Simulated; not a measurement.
# The self-interstitial Zn_i (7-fold void) in Al2ZnS4 (Fd-3m) at charge −1, part 2 of 2

Wanted: the geometry of Zn_i (7-fold void) at charge −1 in Al2ZnS4 (Fd-3m), and the states that it brings. We take a cell of 56 host atoms with 1 Zn put in.

Plane-wave PAW DFT, PBEsol; relaxation and single points of a defect supercell at fixed charge in a uniform background.

So far: The structure; Relaxing the atoms, PBEsol.

## 2. Relaxing the atoms, PBEsol (continued)

Level of this step: plane-wave PAW DFT, PBEsol; relaxation of all atoms of a defect supercell at fixed charge in a uniform background; PAW set soft_1.

The steps of the relaxation (22 of 29):

```tsv
step	energy less that of the first step (eV)	largest force component (eV/Å)
1	0.0000	4.2350
2	-2.0602	2.2424
4	-2.9336	0.2500
5	-2.9383	0.1289
6	-2.9550	0.0243
8	-2.9553	0.0055
9	-2.9554	0.0048
10	-2.9554	0.0040
12	-2.9554	0.0047
13	-2.9555	0.0071
14	-2.9556	0.0116
16	-2.9565	0.0255
17	-2.9577	0.0987
18	-2.9625	0.3018
20	-3.0447	0.7327
21	-3.1831	0.6471
22	-3.4009	0.4758
24	-3.9149	0.5669
25	-4.1843	0.3730
26	-4.2996	0.1741
28	-4.3181	0.0151
29	-4.3184	0.0098
```

Relaxation step 15 was tried and not accepted.

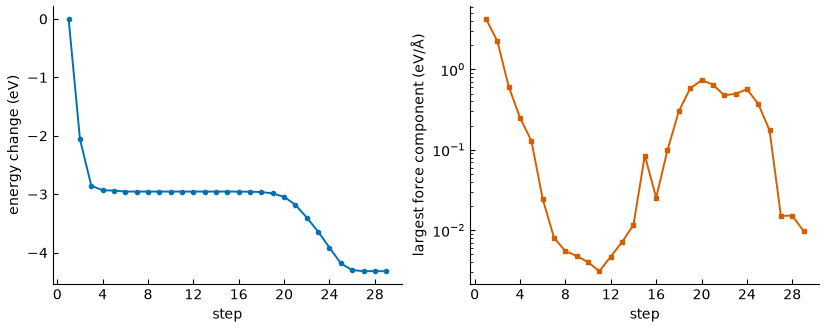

Energy and largest force along the relaxation.

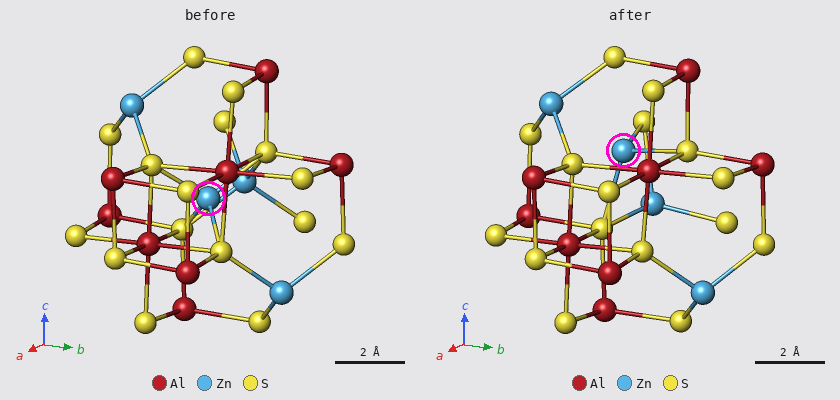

Before and after: the atoms that start within 5 Å of the centre. Zn57, which moves most, is ringed if it is among them.

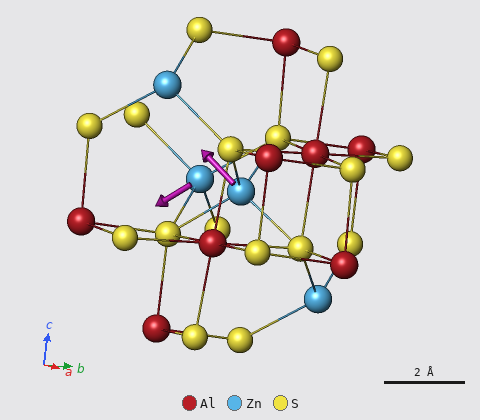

Displacements in the relaxation from the typed sites near the centre, scaled; the longest in the cell stands for 1.88 Å.

The atoms that moved most (Å, from the sites as typed, ahead of the random displacement):

```tsv
atom	dx	dy	dz	length
Zn57	-1.345	-0.843	1.012	1.883
Zn17	-0.970	-0.842	-1.012	1.635
S33	0.076	0.065	0.034	0.106
Al1	0.069	0.076	0.019	0.104
Al15	0.061	0.076	0.026	0.101
Zn23	0.089	0.009	0.047	0.101
Al3	0.023	0.076	-0.026	0.083
Al11	0.073	0.032	-0.020	0.082
```

The largest force component ends at 0.0098 eV/Å, within the tolerance of 0.01 eV/Å. The energy fell by 4.32 eV, counted from the randomly displaced start.

Neighbours of Zn57 at the end:

```tsv
atom	distance (Å)
S33	2.302
S53	2.413
S25	2.413
Zn23	2.714
S47	2.835
S37	2.836
Zn17	2.863
S30	2.969
```

## 3. Single point on the relaxed structure

Defect states can disperse in a cell of this size, so the energy is taken again at a 2×2×2 shifted mesh, on the relaxed structure. This run also reports how far each state near the gap is spread, and the spin density at the nuclei.

The sampling is now a 2×2×2 shifted mesh.

qm1_M1.point/input.yaml

```yaml
crystal:
  checkpoint: "../qm1_M1.relax_smeared.run"
  host: checkpoint
total_charge: -1
basis:
  ecutwfc: 420
  xc_grid: 2
hamiltonian:
  xc: pbesol
  pseudopotentials: { kind: paw, paw: { folder: soft_1 }, xc_functional: pbe }
kpoints:
  mp_grid: { grid: [2, 2, 2], shift: [0.5, 0.5, 0.5] }
magnetization:
  spin_polarized: true
  initial_magnetization: 1
  spin_locking: { lock_magnetization: hard }
scf:
  occupations: { method: fermi_dirac, width: 0.01 }
  max_iter: 80
output:
  forces: true
  eigenvalues: true
  charged_corrections:
    epsilon: 6.54
    static_epsilon: 11.03
    defect_position: [0.490625, 0.25, 0.25]
  eigenstates: { localisation: true }
  populations: true
  efg: {}
  band_densities: [{ bands: [v1, v1] }, { bands: [c1, c1] }]
  write_density: true
  write_potential: true
  volumetric_format: npy
  elf: true
checkpoint:
  read: "../qm1_M1.relax_smeared.run"
  write: "../qm1_M1.point.run"
  compress: false
  write_wavefunctions: false
  write_every: 100000
```

Launch:

```sh
> dft run input.yaml --threads 4 --pin off --max-ram 7536MiB --backend cpu --events-out ev --progress --plain --runs-dir out
```

Numbers of over 12 decimals in the logs are rounded to 6 here.

What it wrote:

```text
[...]
crystal.checkpoint: the structure is that of <dir>, a `relax` run, at its step 29: its result, under pbesol at a charge of -1 e; 57 atoms read, 0 with a starting moment; crystal.structure_sha256 for this input is
[...]
Crystal: 57 atoms, lattice volume = 992.076 Å³
Basis set: ecut = 420 eV, 19381 PW (Γ), exchange–correlation on 144×144×144 points (8 copies of the dense FFT grid, shifted against one another)
Bands: 232, of which v1, the nominal top of the filled ones, is band 175 counted from 1 (174 counted from 0)
Symmetry: 1 space group operations
[...]
k-points: 4 of 8 (time reversal used)
[...]
Stability of the state it starts from, as read at its close in the collinear treatment: not read negative (Ritz values of 1 − χ₀K, real part plus size of imaginary part, from 1.1 to 1.6, by its mixing steps under no symmetry); [...]
Starting moments: Σ|m| = 1 μB on 57 of 57 sites; this step starts from the density that it was given
[...]
iter 1 solved again at ethr=8.91e-5 eV; its pass at ethr=3.10e-3 eV (dr2=3.11e-1 eV) is discarded
[...]
SCF iter  10: F=-66285.585765 eV  HF=-66285.585765 eV  |F-HF|=4.74e-9  |Δ(HF+E_count)|=   2.95e-8  Δρ=6.44e-7 (↑6.44e-7 ↓6.44e-7)  dr2=1.41e-8  dr2_m=1.67e-11  M=1.000 μB ∫|m|=1.040 μB  ethr=2.87e-11  ⟨swp⟩=18.0  Hψ=17149  notcnv=0
SCF 1 converged in 10 iterations: F = -66285.585765 eV  dr2 = 1.41e-8
[...]
SCF converged after 10 iterations
[...]
Magnetization: 1.0000 μB (175.0000 up, 174.0000 down)
Absolute magnetization: 1.0428 μB (∫|ρ↑−ρ↓|, with the PAW one-centre terms)
[...]
Per-site moments (μB) at R_I (Å): [(0.00531759, 0.980138), (0.00658874, 0.976691), (0.00532421, 0.980178), [... 54 left out ...]
Free energy (F): -66285.585765 eV
[...]
Internal energy: -66285.585765 eV  (E = F + TS)
E sigma→0 (E₀):  -66285.585765 eV
Entropy (-TS):   -0.000000 eV (-0.000 meV/atom)
Fermi energy:    8.801344 (↑ 9.002155, ↓ 8.654185) eV
[...]
--- Forces (eV/Å), atoms counted from 1 ---
  atom   1  Al    -0.02130430    -0.08749078    -0.05169476
  atom   2  Al    -0.05645173     0.12638202     0.05748975
  [... 8 atoms left out ...]
  atom  11  Al    -0.06955000    -0.00101653     0.09078015
  [... 3 atoms left out ...]
  atom  15  Al    -0.05382226    -0.08788535    -0.01984470
  [... 1 atom left out ...]
  atom  17  Zn    -0.03283928    -0.11126693    -0.03145969
  [... 5 atoms left out ...]
  atom  23  Zn    -0.16993265     0.04673733    -0.16951675
  atom  24  Zn    -0.02112272    -0.13908676     0.02047794
  atom  25  S      0.13493620     0.00034990    -0.12964825
  [... 7 atoms left out ...]
  atom  33  S     -0.02663995     0.16339081    -0.02640786
  [... 9 atoms left out ...]
  atom  43  S      0.00837124     0.00233823    -0.01419788
  [... 3 atoms left out ...]
  atom  47  S      0.11322399     0.01281534    -0.07433076
  [... 9 atoms left out ...]
  atom  57  Zn     0.03157979    -0.11125987     0.03086596
  max |Σ_I F_I| component: 9.77e-6 eV/Å
--- PAW observables at the nuclei: V_zz in 10²¹ V/m², potentials from the cell's mean, atoms counted from 1 ---
  [... 20 lines on atoms farther from the defect left out ...]
  atom  11  Al V_zz =    -0.358432   η = 0.2862   by run symmetry: allowed
            electrostatic potential = -1228.159880 V   contact ρ = 10086.256691 e/Å³   contact ρ_s (e/Å³): all electrons +0.634029, valence +0.642635
  [... 6 lines on atoms farther from the defect left out ...]
  atom  15  Al V_zz =    -0.532313   η = 0.1945   by run symmetry: allowed
[...]
atom  17  Zn V_zz =    -2.893406   η = 0.5722   by run symmetry: allowed
[...]
atom  23  Zn V_zz =    -2.915621   η = 0.0663   by run symmetry: allowed
[...]
atom  24  Zn V_zz =    -0.372418   η = 0.3344   by run symmetry: allowed
[...]
atom  25  S  V_zz =    -3.899598   η = 0.7089   by run symmetry: allowed
[...]
atom  33  S  V_zz =    +4.050810   η = 0.8445   by run symmetry: allowed
[...]
atom  43  S  V_zz =    +3.032192   η = 0.1197   by run symmetry: allowed
[...]
atom  47  S  V_zz =    +3.667201   η = 0.5291   by run symmetry: allowed
[...]
atom  57  Zn V_zz =    -2.892841   η = 0.5653   by run symmetry: allowed
[...]
--- Charged-cell corrections in eV (Makov–Payne, q = -1.000 e, ε = 6.540 of the electrons, 11.030 with the ions) ---
[...]
E_corr1          = +0.313185  (monopole, q²α_M/2εL)
  F Makov-Payne    = n/a  (the rows are of the electrons' constant alone; dft place-levels tells what screens the charge)
[...]
--- Band table (eV; the first three rows and the last of 8) ---
[...]
[... further k-points left out ...]
--- Löwdin populations: 57 sites ---
  site symbol       q [e]    m [muB]
     0     Al      2.5892     0.0146
     1     Al      2.5919     0.0181
  [... 8 atoms left out ...]
    10     Al      2.6390     0.0325
  [... 3 atoms left out ...]
    14     Al      2.5892     0.0146
  [... 1 atom left out ...]
    16     Zn     11.0503     0.1060
  [... 5 atoms left out ...]
    22     Zn     10.7054     0.0049
    23     Zn     10.6955     0.0022
    24      S      6.4837     0.0322
  [... 7 atoms left out ...]
    32      S      6.4499     0.0106
  [... 9 atoms left out ...]
    42      S      6.4469     0.0057
  [... 3 atoms left out ...]
    46      S      6.4660     0.0106
  [... 9 atoms left out ...]
    56     Zn     11.0511     0.1056
  spilling = 0.011163 (of n_electrons = 349.000000)
--- Band densities, each state counted as filled ---
  window                                       electrons  max residual (eV)  cut levels
  bands: [v1, v1]                    1.000000 + 1.000000             1.3e-4           0
  bands: [c1, c1]                    1.000000 + 1.000000             8.2e-5           0
```

Run time: 2.9 min. Hardware: 4 threads of Arm Neoverse V2, shared host; peak memory 4.6 GiB; 11 min of CPU time.

Under PBEsol at a 2×2×2 shifted mesh the largest force component on this structure is 0.17 eV/Å, so it isn't at rest in these settings.

From eigenstates.tsv, first k-point; energies on the run's zero. The participation number counts the atoms that a state is spread over, of 57; bands count from 0.

```tsv
spin	band	energy (eV)	occupation	participation	largest share on	share
down	168	6.162	1.00	36.0	S42	0.04
down	169	6.177	1.00	34.2	S32	0.06
down	170	6.183	1.00	35.6	S45	0.04
down	171	6.292	1.00	42.4	S29	0.04
down	172	6.312	1.00	38.5	S49	0.06
down	173	8.372	1.00	23.0	Zn17	0.15
down	174	8.817	0.00	26.7	Zn57	0.14
down	175	9.438	0.00	42.0	Al4	0.04
down	176	9.669	0.00	43.6	Zn57	0.07
down	177	9.893	0.00	46.7	Zn17	0.06
down	178	9.963	0.00	28.6	Al5	0.07
up	169	6.166	1.00	34.2	S32	0.06
up	170	6.173	1.00	35.7	S49	0.04
up	171	6.284	1.00	42.4	S29	0.04
up	172	6.299	1.00	38.6	S35	0.06
up	173	8.287	1.00	22.1	Zn17	0.16
up	174	8.721	1.00	24.9	Zn57	0.15
up	175	9.420	0.00	42.0	Al4	0.04
up	176	9.619	0.00	44.4	Zn57	0.07
up	177	9.851	0.00	45.9	Zn17	0.06
up	178	9.925	0.00	28.4	Al5	0.07
up	179	9.983	0.00	43.8	Zn21	0.05
```

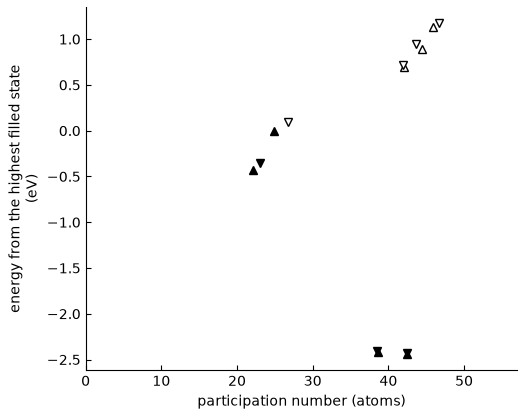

States next to the filling edge at the first k-point: energy against spread. Filled marks are occupied, open marks empty; triangles up and down are the spins.

Under PBEsol at the first k-point of a 2×2×2 shifted mesh, the highest filled state is spin up, spread over 25 of 57 atoms, and the lowest empty one, 0.10 eV above it, is spin down, spread over 27 of 57 atoms.

Löwdin populations of the atoms near the centre, and their excess over far atoms of the same element, which can also hold differences between inequivalent host sites (the log counts sites from 0):

```tsv
atom	distance from the centre (Å)	electrons	excess
Zn57	1.88	11.051	0.354
S25	2.15	6.484	0.037
S47	2.19	6.466	0.019
S33	2.20	6.450	0.003
S43	2.21	6.447	0.000
Al11	2.25	2.639	0.041
Al15	2.31	2.589	-0.009
Zn23	3.56	10.705	0.009
```

The largest moments in the atoms' spheres: Zn17 0.05, Zn57 0.05, S53 0.02, S25 0.02, Al10 0.02, Al6 0.02 μB.

Isotropic hyperfine couplings from the contact spin densities (Fermi contact term with core polarisation, no dipolar part), the largest:

```tsv
atom	isotope	distance from the centre (Å)	contact spin density (e/Å³)	A (MHz)
Zn17	67Zn	3.62	7.47	310.4
Zn57	67Zn	1.88	7.45	309.3
Al10	27Al	5.38	0.693	119.7
Al6	27Al	4.14	0.689	119.1
Al9	27Al	5.37	0.634	109.5
Al11	27Al	2.25	0.634	109.5
Al7	27Al	4.23	0.630	108.9
Al5	27Al	4.11	0.630	108.8
Al2	27Al	4.11	0.384	66.3
Al14	27Al	5.38	0.383	66.2
```

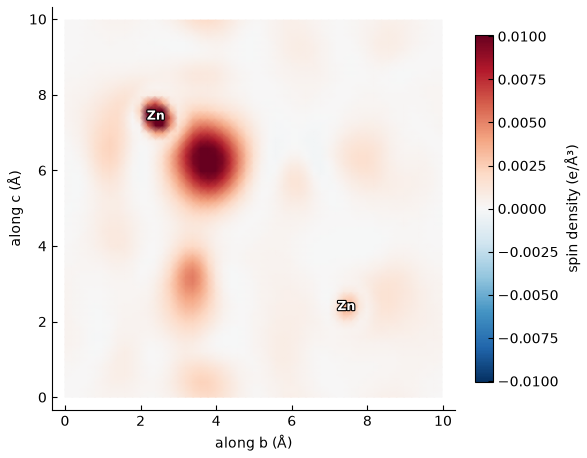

Spin density in the bc plane at fractional x = 0.491, through the centre, with atoms of Zn within 0.45 Å of it.

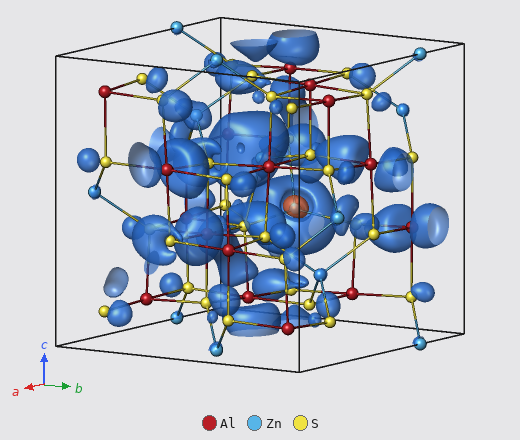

Surfaces of spin density = ±0.003 e/Å³, which hold about 50 % of the integral of its size. The two colours are the two signs.

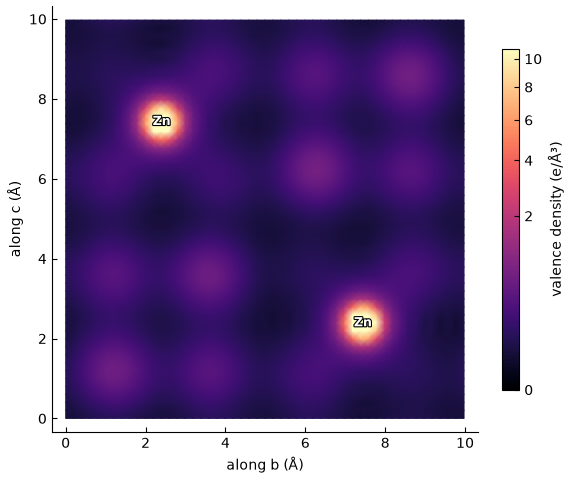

Valence density in the bc plane at fractional x = 0.491, through the centre, with atoms of Zn within 0.45 Å of it. It is the smooth field of the valence electrons, not physical close to the nuclei. The colour scale is stretched toward low values.

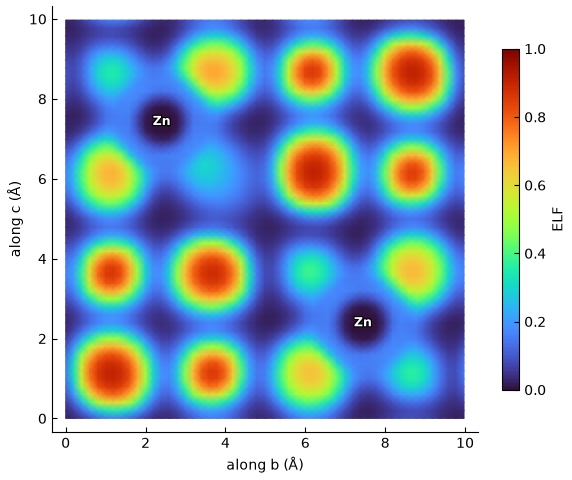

ELF in the bc plane at fractional x = 0.491, through the centre, with atoms of Zn within 0.45 Å of it. It is the smooth field of the valence electrons, not physical close to the nuclei.

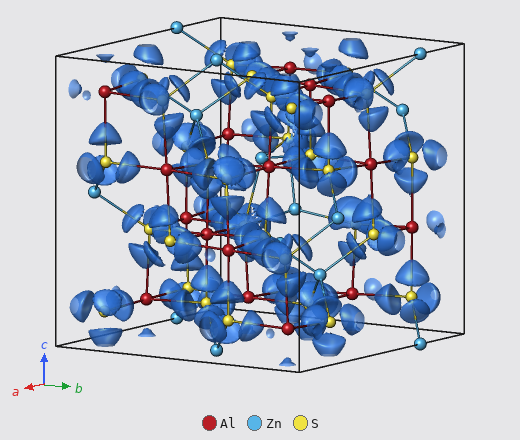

Surface of ELF = 0.85.

From the caveats of place-levels on the PBEsol run of this state at a 2×2×2 shifted mesh, each cut to its opening words:

- charge −1 (1 μB): it parts from the run at its places by a charge that spreads by about 2.9 Å along one vector (1.7 Å or more is wide), by its potential at epsilon 6.54, taken [...]
- charge −1 (1 μB): its alignment with the host at atomic sites is doubtful: a part of the defect, Zn at [0.1528, 0.1656, 0.1486], stands 3.62 Å off the defect's place or the [...]
- charge −1 (1 μB): the host's ions (past the first shell or, of a walk that freed a part, those that it held) aren't shown at rest: they stand up to 0.075 Å off their sites, 1.33 [...]
- charge −1 (1 μB): its sublattices stand up to 0.0477 Å off the host's, which by the two runs' forces adds about +0.01 eV to its energy against the host's, and moves the band [...]
- charge −1 (1 μB): its displacements don't fall off away from the defect: farther atoms stand 0.047 Å off the host's places

## 4. What came out

- charge: −1
- total moment: 1.00 μB, locked in the input
- energy gained in the first finished relaxation of this state as set up: 4.32 eV, from the start as set up
- largest displacement from the places given at the start: 1.88 Å
- neighbours of Zn57: S 2.30, S 2.41, S 2.41, Zn 2.71, S 2.84, S 2.84, Zn 2.86 Å
- highest filled state at the first k-point: spin up, spread over 25 of 57 atoms
- lowest empty state at the first k-point: 0.10 eV above it, spin down, spread over 27 of 57 atoms

At charge −1 the cell relaxes by 4.32 eV from its start (a figure that depends in part on that start) in its first finished relaxation; after the last one (PBEsol) atoms stand up to 1.88 Å from the places given at the start; at the first k-point the highest filled state is spread over 25 of 57 atoms and the lowest empty one lies 0.10 eV above it. place-levels (PBEsol) holds charge −1 at 1 μB. The energy fell by 4.318 eV from the randomly displaced start; against the sites as typed, Zn57 ends farthest off, by 1.88 Å. Zn57 ends 1.88 Å from where it was put, so the defect's name tells the start alone. Against a neutral run at the same places, place-levels reads the difference in charge as wide (2.88 Å where it is widest against the cell, wide from 1.73 Å); the carrier so read can be that of either run. Under PBEsol the spin or a carrier reads as spread out; as far as it is, those hyperfine couplings shrink as the cell grows and aren't those of a centre alone. Limits: PBEsol makes the gap too small and tends to spread out bound carriers; force components of up to 0.17 eV/Å remain in a run at the final settings.

[Logs are printed without paths, hosts, clocks, repeated set-up lines and the standing remarks that a program may print on its own settings, such as how far it seeks lower states.]

[Hosts, paths, dates, database ids (printed as entryN), source tags and the programs' standing remarks are cut or masked in the printed files.]

[A defect's name tells the site on which it was built; relaxed atoms can leave that site.]

[For some hosts the program warned that the k-mesh of the response run may be too coarse for force constants and the static dielectric constant; such warnings are not shown here.]
